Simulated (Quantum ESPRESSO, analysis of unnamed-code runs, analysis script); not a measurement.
# Where Be_Al puts its levels in AlN (P6_3mc) (Quantum ESPRESSO)

At which Fermi levels does Be_Al in AlN (P6_3mc) change its charge? Model: a cell of 72 host atoms with 1 Al taken out and 1 Be put in.

Calculated with Quantum ESPRESSO 7.5; Quantum ESPRESSO plane-wave DFT, PBEsol, GBRV 1.5 PBEsol potentials.

## 1. The starting structure

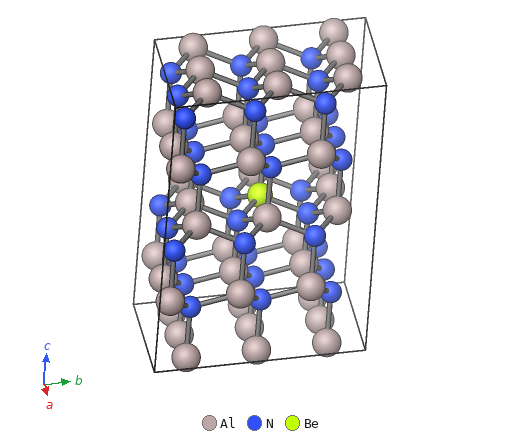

The starting structure, seen slightly off an axis (aluminium light grey, nitrogen blue, beryllium green). Some periodic images of atoms are drawn too.

The cell holds 72 atoms: 35 Al, 36 N and 1 Be. Its edges and angles: a = 9.345 Å, b = 9.345 Å, c = 9.978 Å, α = 90.0°, β = 90.0°, γ = 120.0°. It derives from AlN (space group P6_3mc). Nearest the centre at fractional (0.444, 0.556, 0.500): Be34 at 0.00 Å, N11 at 1.89 Å, N43 at 1.89 Å, N35 at 1.89 Å, N40 at 1.90 Å, Al9 at 3.08 Å, Al13 at 3.08 Å, Al41 at 3.08 Å.

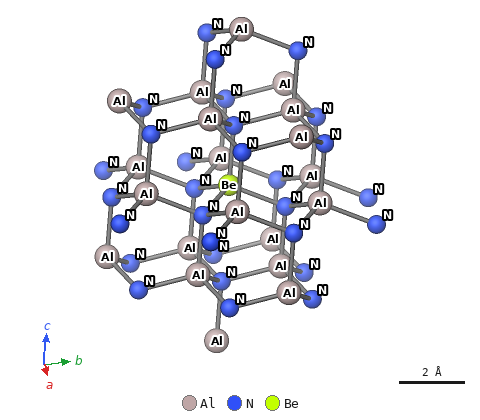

The atoms within 5 Å of the centre.

As a file:

```
CELL_PARAMETERS angstrom
9.34497 0.00000 0.00000
-4.67248 8.09298 0.00000
0.00000 0.00000 9.97783
ATOMIC_POSITIONS crystal
Al 0.22222 0.11111 0.24956
Al 0.11111 0.22222 0.49956
N 0.22222 0.11111 0.44044
N 0.11111 0.22222 0.19044
Al 0.22222 0.11111 0.74956
Al 0.11111 0.22222 0.99956
N 0.22222 0.11111 0.94044
N 0.11111 0.22222 0.69044
Al 0.22222 0.44444 0.24956
Al 0.11111 0.55556 0.49956
N 0.22222 0.44444 0.44044
N 0.11111 0.55556 0.19044
Al 0.22222 0.44444 0.74956
Al 0.11111 0.55556 0.99956
N 0.22222 0.44444 0.94044
N 0.11111 0.55556 0.69044
Al 0.22222 0.77778 0.24956
Al 0.11111 0.88889 0.49956
N 0.22222 0.77778 0.44044
N 0.11111 0.88889 0.19044
Al 0.22222 0.77778 0.74956
Al 0.11111 0.88889 0.99956
N 0.22222 0.77778 0.94044
N 0.11111 0.88889 0.69044
Al 0.55556 0.11111 0.24956
Al 0.44444 0.22222 0.49956
N 0.55556 0.11111 0.44044
N 0.44444 0.22222 0.19044
Al 0.55556 0.11111 0.74956
Al 0.44444 0.22222 0.99956
N 0.55556 0.11111 0.94044
N 0.44444 0.22222 0.69044
Al 0.55556 0.44444 0.24956
Be 0.44444 0.55556 0.49956
N 0.55556 0.44444 0.44044
N 0.44444 0.55556 0.19044
Al 0.55556 0.44444 0.74956
Al 0.44444 0.55556 0.99956
N 0.55556 0.44444 0.94044
N 0.44444 0.55556 0.69044
Al 0.55556 0.77778 0.24956
Al 0.44444 0.88889 0.49956
N 0.55556 0.77778 0.44044
N 0.44444 0.88889 0.19044
Al 0.55556 0.77778 0.74956
Al 0.44444 0.88889 0.99956
N 0.55556 0.77778 0.94044
N 0.44444 0.88889 0.69044
Al 0.88889 0.11111 0.24956
Al 0.77778 0.22222 0.49956
N 0.88889 0.11111 0.44044
N 0.77778 0.22222 0.19044
Al 0.88889 0.11111 0.74956
Al 0.77778 0.22222 0.99956
N 0.88889 0.11111 0.94044
N 0.77778 0.22222 0.69044
Al 0.88889 0.44444 0.24956
Al 0.77778 0.55556 0.49956
N 0.88889 0.44444 0.44044
N 0.77778 0.55556 0.19044
Al 0.88889 0.44444 0.74956
Al 0.77778 0.55556 0.99956
N 0.88889 0.44444 0.94044
N 0.77778 0.55556 0.69044
Al 0.88889 0.77778 0.24956
Al 0.77778 0.88889 0.49956
N 0.88889 0.77778 0.44044
N 0.77778 0.88889 0.19044
Al 0.88889 0.77778 0.74956
Al 0.77778 0.88889 0.99956
N 0.88889 0.77778 0.94044
N 0.77778 0.88889 0.69044
```

Screening for the image-charge correction: ε∞ = (4.51, 4.51, 4.73) along x, y and z, ε0 = (8.19, 8.19, 9.69) along x, y and z, from a response run on this crystal (DFPT, PBEsol, ph.x of Quantum ESPRESSO) at that run's own cell.

The cell's shortest repeat is 9.3 Å.

## 2. Quantum ESPRESSO: the charge states

Each charge needs its own total energy at its own relaxed structure. These runs start from structures relaxed at a lower cutoff in the same cell. A uniform background keeps charged cells neutral.

Method: Quantum ESPRESSO plane-wave DFT, PBEsol, GBRV 1.5 PBEsol potentials. One state in full; the table below says how the others differ.

pw.in

```
&CONTROL
  calculation = 'relax'
  prefix = 'pwscf'
  outdir = './tmp'
  pseudo_dir = './pseudo'
  tprnfor = .true.
  disk_io = 'low'
  nstep = 70
  forc_conv_thr = 0.00097
  etot_conv_thr = 0.0001
/
&SYSTEM
  ibrav = 0
  nat = 72
  ntyp = 3
  ecutwfc = 40
  ecutrho = 324
  nbnd = 149
  occupations = 'fixed'
  tot_charge = -1
  nosym = .true.
/
&ELECTRONS
  conv_thr = 7d-08
  electron_maxstep = 100
  mixing_beta = 0.5
/
&IONS
  ion_dynamics = 'bfgs'
/
ATOMIC_SPECIES
Al    26.9815 al_pbesol_v1.uspp.F.UPF
N     14.0070 n_pbesol_v1.2.uspp.F.UPF
Be     9.0122 be_pbesol_v1.4.uspp.F.UPF
CELL_PARAMETERS angstrom
   9.3449669907   -0.0000000009    0.0000000000
  -4.6724836458    8.0929788935    0.0000000000
   0.0000000000    0.0000000000    9.9778323650
ATOMIC_POSITIONS crystal
Al     0.2222866808    0.1118721240    0.2498823681
Al     0.1149067110    0.2272463111    0.4988282236
[... 6 atom lines left out ...]
Al     0.2256779569    0.4467035877    0.2536910215
[... 1 atom line left out ...]
N      0.2294989624    0.4490338475    0.4424605874
[... 1 atom line left out ...]
Al     0.2259542912    0.4467278049    0.7451164937
[... 19 atom lines left out ...]
Al     0.5536163217    0.4463851535    0.2539039139
Be     0.4445285443    0.5555899015    0.5021641221
N      0.5512561118    0.4484368608    0.4427091244
[... 1 atom line left out ...]
Al     0.5536955475    0.4463016479    0.7448938588
[... 2 atom lines left out ...]
N      0.4446982498    0.5555686312    0.6840617295
Al     0.5538441974    0.7747988643    0.2536795040
[... 1 atom line left out ...]
N      0.5512737874    0.7705508155    0.4423933484
[... 1 atom line left out ...]
Al     0.5538625736    0.7743059354    0.7447525376
[... 12 atom lines left out ...]
Al     0.7731238725    0.5551711432    0.4988654016
[... 13 atom lines left out ...]
N      0.7784074567    0.8891526503    0.6899385159
K_POINTS crystal
1
0.25 0.25 0.25 1.0
```

pp_potential.in

```
&INPUTPP
  prefix = 'pwscf'
  outdir = './tmp'
  filplot = 'potential.dat'
  plot_num = 11
/
&PLOT
  nfile = 1
  filepp(1) = 'potential.dat'
  iflag = 3
  output_format = 6
  fileout = 'potential.cube'
/
```

On the command line:

```sh
$ OMP_NUM_THREADS=1 mpirun -n 4 pw.x -in pw.in > pw.out
$ OMP_NUM_THREADS=1 mpirun -n 4 pp.x -in pp_potential.in > pp_potential.out
```

The program printed:

```text
[shortened: banners, details of potentials and solvers, and blank lines are left out]
     bravais-lattice index     =            0
     lattice parameter (alat)  =      17.6594  a.u.
     unit-cell volume          =    5092.3587 (a.u.)^3
     number of atoms/cell      =           72
     number of atomic types    =            3
     number of electrons       =       290.00
     number of Kohn-Sham states=          149
     kinetic-energy cutoff     =      40.0000  Ry
     charge density cutoff     =     324.0000  Ry
     scf convergence threshold =      7.0E-08
     mixing beta               =       0.5000
     number of iterations used =            8  plain     mixing
     energy convergence thresh.=      1.0E-04
     force convergence thresh. =      9.7E-04
     Exchange-correlation= SLA  PW   PSX  PSC
                           (   1   4  10   8   0   0   0)
     nstep                     =           70
     crystal axes: (cart. coord. in units of alat)
               a(1) = (   1.000000  -0.000000   0.000000 )
               a(2) = (  -0.500000   0.866025   0.000000 )
               a(3) = (   0.000000   0.000000   1.067723 )
     PseudoPot. # 1 for Al read from file:
     al_pbesol_v1.uspp.F.UPF
     Pseudo is Ultrasoft + core correction, Zval =  3.0
[...]
PseudoPot. # 2 for N  read from file:
     n_pbesol_v1.2.uspp.F.UPF
     Pseudo is Ultrasoft + core correction, Zval =  5.0
     PseudoPot. # 3 for Be read from file:
     be_pbesol_v1.4.uspp.F.UPF
     Pseudo is Ultrasoft, Zval =  4.0
[...]
atomic species   valence    mass     pseudopotential
     Al                3.00    26.98150     Al( 1.00)
[...]
convergence has been achieved in  14 iterations
     Forces acting on atoms (cartesian axes, Ry/au):
     atom    1 type  1   force =    -0.00010287   -0.00028726   -0.00066928
[...]
Total force =     0.005296     Total SCF correction =     0.000046
[...]
number of scf cycles    =   1
     number of bfgs steps    =   0
     energy             new  =    -991.7422832274 Ry
     new trust radius        =       0.0015066548 bohr
[...]
ATOMIC_POSITIONS (crystal)
Al               0.2222714640        0.1118533410        0.2498468727
[...]
Self-consistent Calculation
     iteration #  1     ecut=    40.00 Ry     beta= 0.50
     total energy              =    -991.74230539 Ry
     estimated scf accuracy    <       0.00000402 Ry
     iteration #  2     ecut=    40.00 Ry     beta= 0.50
     total energy              =    -991.74230603 Ry
     estimated scf accuracy    <       0.00000049 Ry
     iteration #  3     ecut=    40.00 Ry     beta= 0.50
[...]
k = 0.2500 0.4330 0.2341 ( 21770 PWs)   bands (ev):
   -89.2441  -7.9822  -7.6828  -7.6036  -7.5149  -7.2520  -7.1417  -6.8224
[...]
highest occupied, lowest unoccupied level (ev):     6.8137   11.9886
!    total energy              =    -991.74230612 Ry
     estimated scf accuracy    <       0.00000007 Ry
[...]
convergence has been achieved in   3 iterations
     Forces acting on atoms (cartesian axes, Ry/au):
     atom    1 type  1   force =     0.00003610   -0.00013298   -0.00054030
[...]
Total force =     0.003529     Total SCF correction =     0.000588
[...]
bfgs converged in   2 scf cycles and   1 bfgs steps
[...]
End of BFGS Geometry Optimization
     Final energy             =    -991.7423061167 Ry
[...]
ATOMIC_POSITIONS (crystal)
Al               0.2222714640        0.1118533410        0.2498468727
[...]
JOB DONE.
```

Wall time 1.8 min (4 MPI ranks of Arm Neoverse V1, shared host); peak memory 1.5 GiB.

The runs, on 4 MPI ranks of Arm Neoverse V1, shared host:

| charge | moment held (μB) | k-points | occupations | outcome | force calls | largest force component (eV/Å) | time |
| --- | --- | --- | --- | --- | --- | --- | --- |
| −1 | no spin | one point at (¼, ¼, ¼) | fixed | converged | 2 | 0.022 | 1.8 min |
| 0 | 1 | one point at (¼, ¼, ¼) | fixed | converged | 3 | 0.018 | 4.8 min |

## 3. Corrections and levels

A charged cell interacts with its periodic copies and the background. The energy of a point charge, screened by the host's static dielectric constant, removes the leading part. The potential at far atoms (Gaussian weight of 0.7 Å), less the host's and less the model's, gives a shift, which enters times the charge.

The host is the defect-free supercell at the same k-points; band edges come from the unit cell, dense mesh. Chemical potentials: Al (fcc), Be (hcp) and N (N2 molecule), in the same program.

Quantum ESPRESSO, by state, in eV:

| charge | moment (μB) | energy over the host, electrons at the valence top | point-charge term | shift at far sites | its spread | correction |
| --- | --- | --- | --- | --- | --- | --- |
| −1 | 0 | -288.480 | 0.261 | -0.054 | 0.044 | 0.315 |
| 0 | 1 | -288.330 | 0.000 | -0.111 | 0.050 | 0.000 |

Potentials at atomic sites for charge −1, some of the atoms:

| atom | distance from the model charge, at the starting site (Å) | potential less the host's (eV) | point-charge model (eV) |
| --- | --- | --- | --- |
| N35 | 1.822 | 0.789 | 0.389 |
| Al45 | 3.020 | 0.006 | 0.079 |
| Al58 | 3.074 | 0.020 | 0.057 |
| Al10 | 3.081 | 0.023 | 0.056 |
| N48 | 3.649 | -0.106 | -0.009 |
| N19 | 3.657 | -0.086 | -0.007 |
| Al21 | 4.372 | -0.182 | -0.063 |
| N12 | 4.381 | -0.083 | -0.064 |
| N15 | 4.728 | -0.080 | -0.061 |
| Al53 | 5.366 | -0.160 | -0.086 |
| Al49 | 5.367 | -0.160 | -0.086 |
| N23 | 5.682 | -0.181 | -0.111 |
| Al62 | 5.873 | -0.185 | -0.104 |
| N20 | 6.217 | -0.168 | -0.110 |
| Al54 | 7.346 | -0.226 | -0.130 |

Levels between the charges obtained, the lowest state of each, in eV from the valence top:

| level | corrected | uncorrected |
| --- | --- | --- |
| (0/−1) | 0.165 | -0.150 |

Limit set by the element alone; other compounds of these elements are not counted. Chemical potentials from the elements' reference states: Al 0.00 eV, N -2.98 eV, Be 0.00 eV. Formation energies (Al-rich), with the Fermi level at the valence top and at the conduction bottom (gap 4.08 eV):

| charge | at valence top (eV) | at conduction bottom (eV) | correction included (eV) |
| --- | --- | --- | --- |
| 0 | 3.29 | 3.29 | 0.00 |
| −1 | 3.46 | -0.62 | 0.32 |

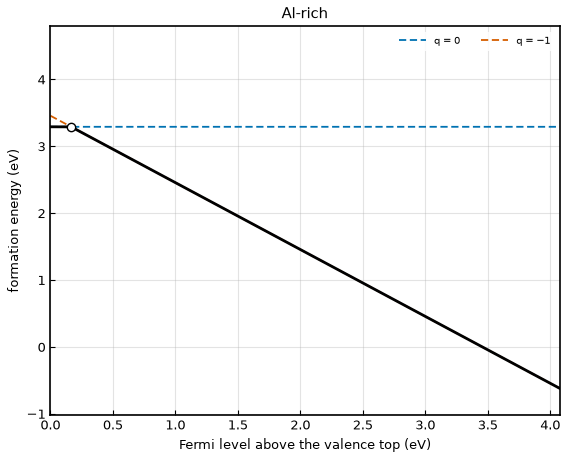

Formation energy against Fermi level; the thick line follows the lowest charge state and circles mark the transition levels.

Limit set by the element alone; other compounds of these elements are not counted. Chemical potentials from the elements' reference states: N 0.00 eV, Al -2.98 eV, Be 0.00 eV. Formation energies (N-rich), with the Fermi level at the valence top and at the conduction bottom (gap 4.08 eV):

| charge | at valence top (eV) | at conduction bottom (eV) | correction included (eV) |
| --- | --- | --- | --- |
| 0 | 0.31 | 0.31 | 0.00 |
| −1 | 0.48 | -3.60 | 0.32 |

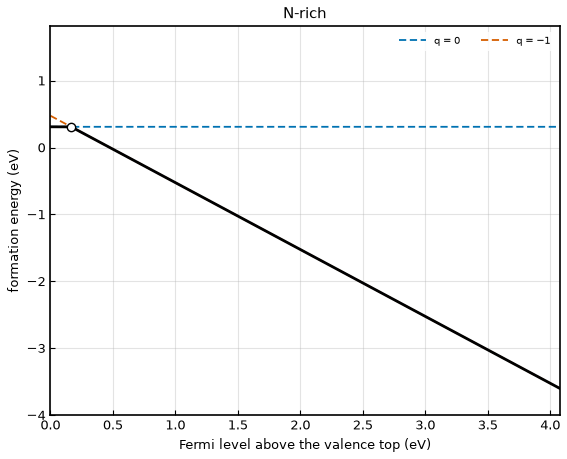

Formation energy against Fermi level; the thick line follows the lowest charge state and circles mark the transition levels.

## 4. Summary of results

```json
{"gap of the host": "4.08 eV", "formation energy at charge 0, Fermi level at the valence top, the exchanged atoms from their elements": "3.29 eV", "formation energy at charge minus 1, Fermi level at the valence top, the exchanged atoms from their elements": "3.46 eV"}
```

With Quantum ESPRESSO, Be_Al has (0/−1) at 0.17 eV from the valence top, in doubt (see the remarks), in a gap of 4.08 eV (charges −1 to 0 were run). The largest correction, 0.315 eV at charge −1, is 0.261 eV from the point charge and 0.054 eV from the shift. (0/−1) stands at 0.17 eV corrected and at -0.04 eV with the shift of the neutral cell alone; the second value is within 0.25 eV of a band edge or past it. The correction assumes a bound carrier. At this k-point the host supercell misses the unit cell's energy on a dense mesh by 0.016 eV an atom, so the levels may move on a mesh. Under Al-rich conditions the lowest formation energy of the charges run is negative for Fermi levels from 3.46 to 4.08 eV. Under N-rich conditions the lowest formation energy of the charges run is negative for Fermi levels from 0.48 to 4.08 eV. The foreign element is taken from its own standard phase; compounds that it forms with the host's elements would lower its chemical potential, for oxides and fluorides by several eV, and raise these energies as much. Where the chemical potentials rest on the N2 molecule, as in the limit rich in that element, it is taken at 0 K, with no correction of the binding and no zero-point energy. What this leaves open: one k-point off the zone centre stands for the whole zone; PBEsol makes the gap too small and tends to spread out bound carriers.

[Logs are printed without paths, hosts, clocks, repeated set-up lines and the standing remarks that a program may print on its own settings, such as how far it seeks lower states.]

[Hosts, paths, dates, database ids (printed as entryN), source tags and the programs' standing remarks are cut or masked in the printed files.]

[Where a table of states has a column of steps, it counts the stored structures, which are thinned; the runs took as many ionic steps or more.]

[For some hosts the program warned that the k-mesh of the response run may be too coarse for force constants and the static dielectric constant; such warnings are not shown here.]
